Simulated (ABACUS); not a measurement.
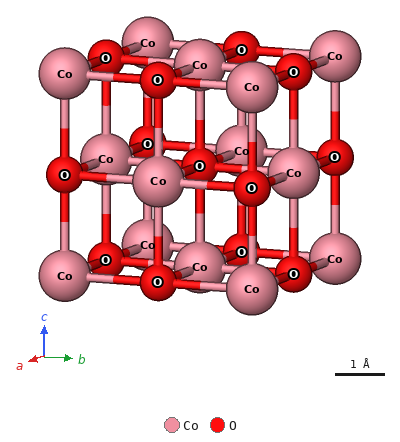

Figure 1. The input geometry (ball-and-stick view of the cell 4 times as large as that of the calculation, set on its symmetry axes, seen slightly off an axis).

Band-structure run, with input and output: CoO (part 1 of 2)

System: CoO (Fm-3m, 2 atoms in the cell).
Method: Kohn-Sham DFT of a periodic cell, PBE, PseudoDojo NC SR 0.4.1 PBE standard, spin-polarised (ABACUS 3.10.1).

The structure derives from an entry of the Crystallography Open Database. It belongs to a series of runs on one base structure; here: bands on the converged density.

## The program's output
```
ABACUS v3.10.1

               Atomic-orbital Based Ab-initio Computation at UStc

 ------------------------------------------------------------------------------------

 READING GENERAL INFORMATION
                           global_out_dir = OUT.CoO/
                           global_in_card = INPUT
                               pseudo_dir = ./
                              orbital_dir = ./
                                    DSIZE = 4
                                    GSIZE = 1

 READING UNITCELL INFORMATION
                                    ntype = 2
                  lattice constant (Bohr) = 1.88973
              lattice constant (Angstrom) = 1

 READING ATOM TYPE 1
                               atom label = Co
                      L=0, number of zeta = 3
                      L=1, number of zeta = 2
                      L=2, number of zeta = 2
                      L=3, number of zeta = 1
             number of atom for this type = 1
               magnetization of element 1 = 2

 READING ATOM TYPE 2
                               atom label = O
                      L=0, number of zeta = 2
                      L=1, number of zeta = 2
                      L=2, number of zeta = 1
             number of atom for this type = 1
               magnetization of element 2 = 0

                        TOTAL ATOM NUMBER = 2
DIRECT COORDINATES
    atom                   x                   y                   z     mag                  vx                  vy                  vz
taud_Co1            0.0000000000        0.0000000000        0.0000000000  2.0000        0.0000000000        0.0000000000        0.0000000000
taud_O1            0.5000000000        0.5000000000        0.5000000000  0.0000        0.0000000000        0.0000000000        0.0000000000

                          Volume (Bohr^3) = 130.702
                             Volume (A^3) = 19.368

 Lattice vectors: (Cartesian coordinate: in unit of a_0)
                   +0             +2.1315             +2.1315
              +2.1315                  +0             +2.1315
              +2.1315             +2.1315                  +0
 Reciprocal vectors: (Cartesian coordinate: in unit of 2 pi/a_0)
            -0.234577           +0.234577           +0.234577
            +0.234577           -0.234577           +0.234577
            +0.234577           +0.234577           -0.234577
 The esolver type has been set to : ksdft_lcao

                PAO radial cut off (Bohr) = 10

 Read in pseudopotential file is Co.upf
                     pseudopotential type = NC
          exchange-correlation functional = PBE
                 nonlocal core correction = 1
                        valence electrons = 17
                                     lmax = 2
                           number of zeta = 4
                     number of projectors = 6
                           L of projector = 0
                           L of projector = 0
                           L of projector = 1
                           L of projector = 1
                           L of projector = 2
                           L of projector = 2
                PAO radial cut off (Bohr) = 10

 Read in pseudopotential file is O.upf
                     pseudopotential type = NC
          exchange-correlation functional = PBE
                 nonlocal core correction = 1
                        valence electrons = 6
                                     lmax = 2
                           number of zeta = 2
                     number of projectors = 5
                           L of projector = 0
                           L of projector = 0
                           L of projector = 1
                           L of projector = 1
                           L of projector = 2
     initial pseudo atomic orbital number = 14
 The readin total magnetization is 2

 SETUP THE ELECTRONS NUMBER
            electron number of element Co = 17
      total electron number of element Co = 17
             electron number of element O = 6
       total electron number of element O = 6
            AUTOSET number of electrons:  = 23
                           occupied bands = 12
                                   NLOCAL = 39
                                   NBANDS = 23
                                   NBANDS = 23
                                   NLOCAL = 39

%%%%%%%%%%%%%%%%%%%%%%%%%%%%%%%%%%%%%%%%%%%%%%%%%%%%%%%%%%%%%%%%%%%%%%%%%%%%%%%%%%%%%%%%%%%%%%%%%%%%%%%%%%
 Warning: the number of valence electrons in pseudopotential > 9 for Co: [Ar] 3d7 4s2
 Pseudopotentials with additional electrons can yield (more) accurate outcomes, but may be less efficient.
 If you're confident that your chosen pseudopotential is appropriate, you can safely ignore this warning.
%%%%%%%%%%%%%%%%%%%%%%%%%%%%%%%%%%%%%%%%%%%%%%%%%%%%%%%%%%%%%%%%%%%%%%%%%%%%%%%%%%%%%%%%%%%%%%%%%%%%%%%%%%

 SETUP THE PLANE WAVE BASIS
 energy cutoff for charge/potential (unit:Ry) = 400
            fft grid for charge/potential = [ 40, 40, 40 ]
                        fft grid division = [ 5, 5, 5 ]
        big fft grid for charge/potential = [ 8, 8, 8 ]
                                     nbxx = 128
                                     nrxx = 16000

 SETUP PLANE WAVES FOR CHARGE/POTENTIAL
                    number of plane waves = 17573
                         number of sticks = 889

 PARALLEL PW FOR CHARGE/POTENTIAL
     PROC   COLUMNS(POT)             PW
        1            222           4393
        2            222           4393
        3            223           4394
        4            222           4393
 --------------- sum -------------------
        4            889          17573
                            number of |g| = 217
                                  max |g| = 36.0972
                                  min |g| = 0.165079

----------- Double Check Mixing Parameters Begin ------------
mixing_type: broyden
mixing_beta: 0.4
mixing_gg0: 1
mixing_gg0_min: 0.1
mixing_beta_mag: 1.6
mixing_gg0_mag: 0
mixing_ndim: 8
----------- Double Check Mixing Parameters End ------------

 SETUP K-POINTS
                                    nspin = 2
                                   nkstot = 102
K-POINTS DIRECT COORDINATES
 KPOINTS    DIRECT_X    DIRECT_Y    DIRECT_Z  WEIGHT
       1  0.00000000  0.00000000  0.00000000  1.0000
       2  0.05000000  0.00000000  0.05000000  1.0000
       3  0.10000000  0.00000000  0.10000000  1.0000
       4  0.15000000  0.00000000  0.15000000  1.0000
       5  0.20000000  0.00000000  0.20000000  1.0000
       6  0.25000000  0.00000000  0.25000000  1.0000
       7  0.30000000  0.00000000  0.30000000  1.0000
       8  0.35000000  0.00000000  0.35000000  1.0000
       9  0.40000000  0.00000000  0.40000000  1.0000
      10  0.45000000  0.00000000  0.45000000  1.0000
      11  0.50000000  0.00000000  0.50000000  1.0000
      12  0.50000000  0.02500000  0.52500000  1.0000
      13  0.50000000  0.05000000  0.55000000  1.0000
      14  0.50000000  0.07500000  0.57500000  1.0000
      15  0.50000000  0.10000000  0.60000000  1.0000
      16  0.50000000  0.12500000  0.62500000  1.0000
      17  0.50000000  0.15000000  0.65000000  1.0000
      18  0.50000000  0.17500000  0.67500000  1.0000
      19  0.50000000  0.20000000  0.70000000  1.0000
      20  0.50000000  0.22500000  0.72500000  1.0000
      21  0.50000000  0.25000000  0.75000000  1.0000
      22  0.48750000  0.26250000  0.75000000  1.0000
      23  0.47500000  0.27500000  0.75000000  1.0000
      24  0.46250000  0.28750000  0.75000000  1.0000
      25  0.45000000  0.30000000  0.75000000  1.0000
      26  0.43750000  0.31250000  0.75000000  1.0000
      27  0.42500000  0.32500000  0.75000000  1.0000
      28  0.41250000  0.33750000  0.75000000  1.0000
      29  0.40000000  0.35000000  0.75000000  1.0000
      30  0.38750000  0.36250000  0.75000000  1.0000
[... 72 further k points ...]

           k-point number in this process = 102
       minimum distributed K point number = 102
                             nks(nspin=2) = 204
                          nkstot(nspin=2) = 204

[... K-POINTS CARTESIAN COORDINATES: 204 rows ...]

[... K-POINTS DIRECT COORDINATES: 204 rows ...]

 SETUP PLANE WAVES FOR WAVE FUNCTIONS
     energy cutoff for wavefunc (unit:Ry) = 100
              fft grid for wave functions = [ 40, 40, 40 ]
                    number of plane waves = 2741
                         number of sticks = 253

 PARALLEL PW FOR WAVE FUNCTIONS
     PROC   COLUMNS(POT)             PW
        1             64            688
        2             63            684
        3             63            685
        4             63            684
 --------------- sum -------------------
        4            253           2741

 SET NONLOCAL PSEUDOPOTENTIAL PROJECTORS
 SET NONLOCAL PSEUDOPOTENTIAL PROJECTORS
 max number of nonlocal projetors among all species is 6

 -------------------------------------------
 NONSELF-CONSISTENT
 -------------------------------------------

 SETUP SEARCHING RADIUS FOR PROGRAM TO SEARCH ADJACENT ATOMS
                  longest orb rcut (Bohr) = 7
   longest nonlocal projector rcut (Bohr) = 1.7
                     search radius (Bohr) = 17.4
              searching radius is (Bohr)) = 17.4
         searching radius unit is (Bohr)) = 1.89
                         PeriodicBoundary = 1
                        Radius(unit:lat0) = 9.21
                                   glayer = [ 5, 5, 5 ]
                             glayer_minus = [ 4, 4, 4 ]

Find the coordinate range of the input atom(unit:lat0).
                                  min_tau = [ -17.1, -17.1, -17.1 ]
                                  max_tau = [ 19.2, 19.2, 19.2 ]
                                BoxNumber = [ 9, 9, 9 ]

 SETUP EXTENDED REAL SPACE GRID FOR GRID INTEGRATION
                          real space grid = [ 40, 40, 40 ]
                 big cell numbers in grid = [ 8, 8, 8 ]
             meshcell numbers in big cell = [ 5, 5, 5 ]
                        extended fft grid = [ 13, 13, 13 ]
                dimension of extened grid = [ 35, 35, 35 ]
                            UnitCellTotal = 125
              Atom number in sub-FFT-grid = 2
    Local orbitals number in sub-FFT-grid = 39
                                ParaV.nnr = 35548
                                 init_chg = file
 try to read charge from file
 Read in the charge density: OUT.CoO//CoO-CHARGE-DENSITY.restart

 LCAO ALGORITHM --------------- ION=   1  ELEC=   1--------------------------------
[... levels at 204 k points of this process ...]

          total magnetism (Bohr mag/cell) = 2.98474
       absolute magnetism (Bohr mag/cell) = 3.00156
                        nelec for spin up = 12.9924
                      nelec for spin down = 10.0076

 Density error is 0.00000000000
----------------------------------------------------------
     Energy           Rydberg                 eV
```

The ABACUS run behind this: 2 atoms in its input, one SCF iteration, on 4 MPI ranks of Intel Xeon 6975P-C (Granite Rapids). Launch command: `OMP_NUM_THREADS=1 mpirun -np 4 abacus > log`.
